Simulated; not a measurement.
# CdF₂: p-type power factor against doping

CdF₂ (space group Fm3̄m, No. 225), with a = 5.307 Å, at 300 K. Bands from Quantum ESPRESSO (LDA, 18 × 18 × 18 k-points) were interpolated to a fine mesh. The curves assume rigid bands and one relaxation time τ for all carriers.

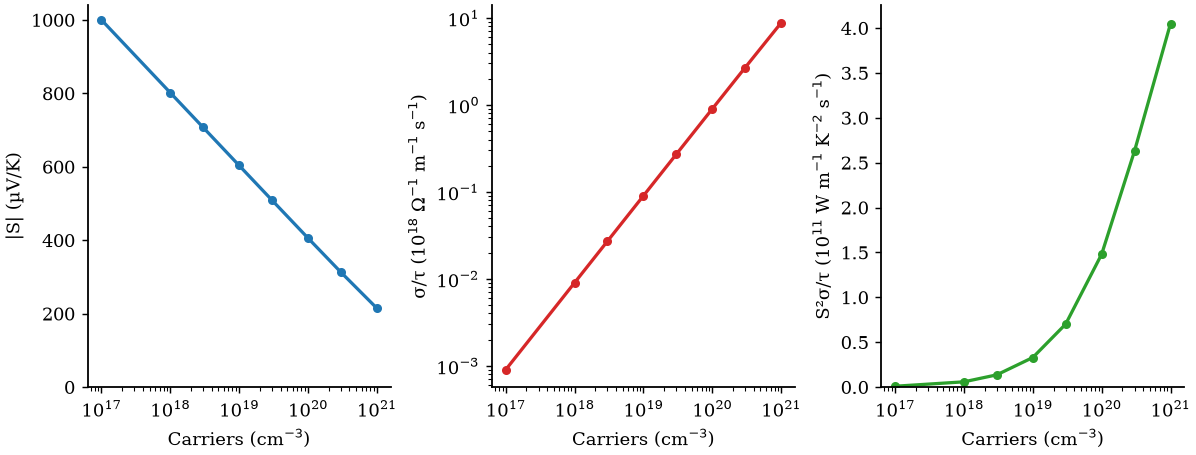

|S| falls with doping while the conductivity rises, so their combination S²σ has a best doping. Here S²σ/τ still rises at 10²¹ cm⁻³, the heaviest doping shown, where |S| is 215 µV/K. To turn this into a power factor one needs τ, which these bands don't give: with τ = 10 fs it would be 40 µW cm⁻¹ K⁻². Dopants may not dissolve in such amounts. Spin–orbit coupling is left out; it would split the bands at the edges, which can change the curves for holes most.

Unless a measurement is named, the values are calculated.

Measured cost of this study's runs, whether or not they are used above (Quantum ESPRESSO's pw.x, LDA, CdF2, 3 atoms, cutoff 45 Ry), all on 4 MPI ranks of Arm Neoverse V1, shared host:

| run | k-mesh | dense mesh | runs | wall time |
| --- | --- | --- | --- | --- |
| SCF | 6×6×6 | – | 2 | 2.3 to 2.7 s each |
| cell relaxation | 6×6×6 | – | 1 | 9.8 s |
| states at fixed density | 18×18×18 | 18×18×18 | 1 | 19 s |
| bands at fixed density | – | – | 4 | 2.4 to 15 s each |

Each time is that of one step. Some steps read the files of earlier runs, which need not all be listed here.

[This study's Quantum ESPRESSO runs used version 7.5.]
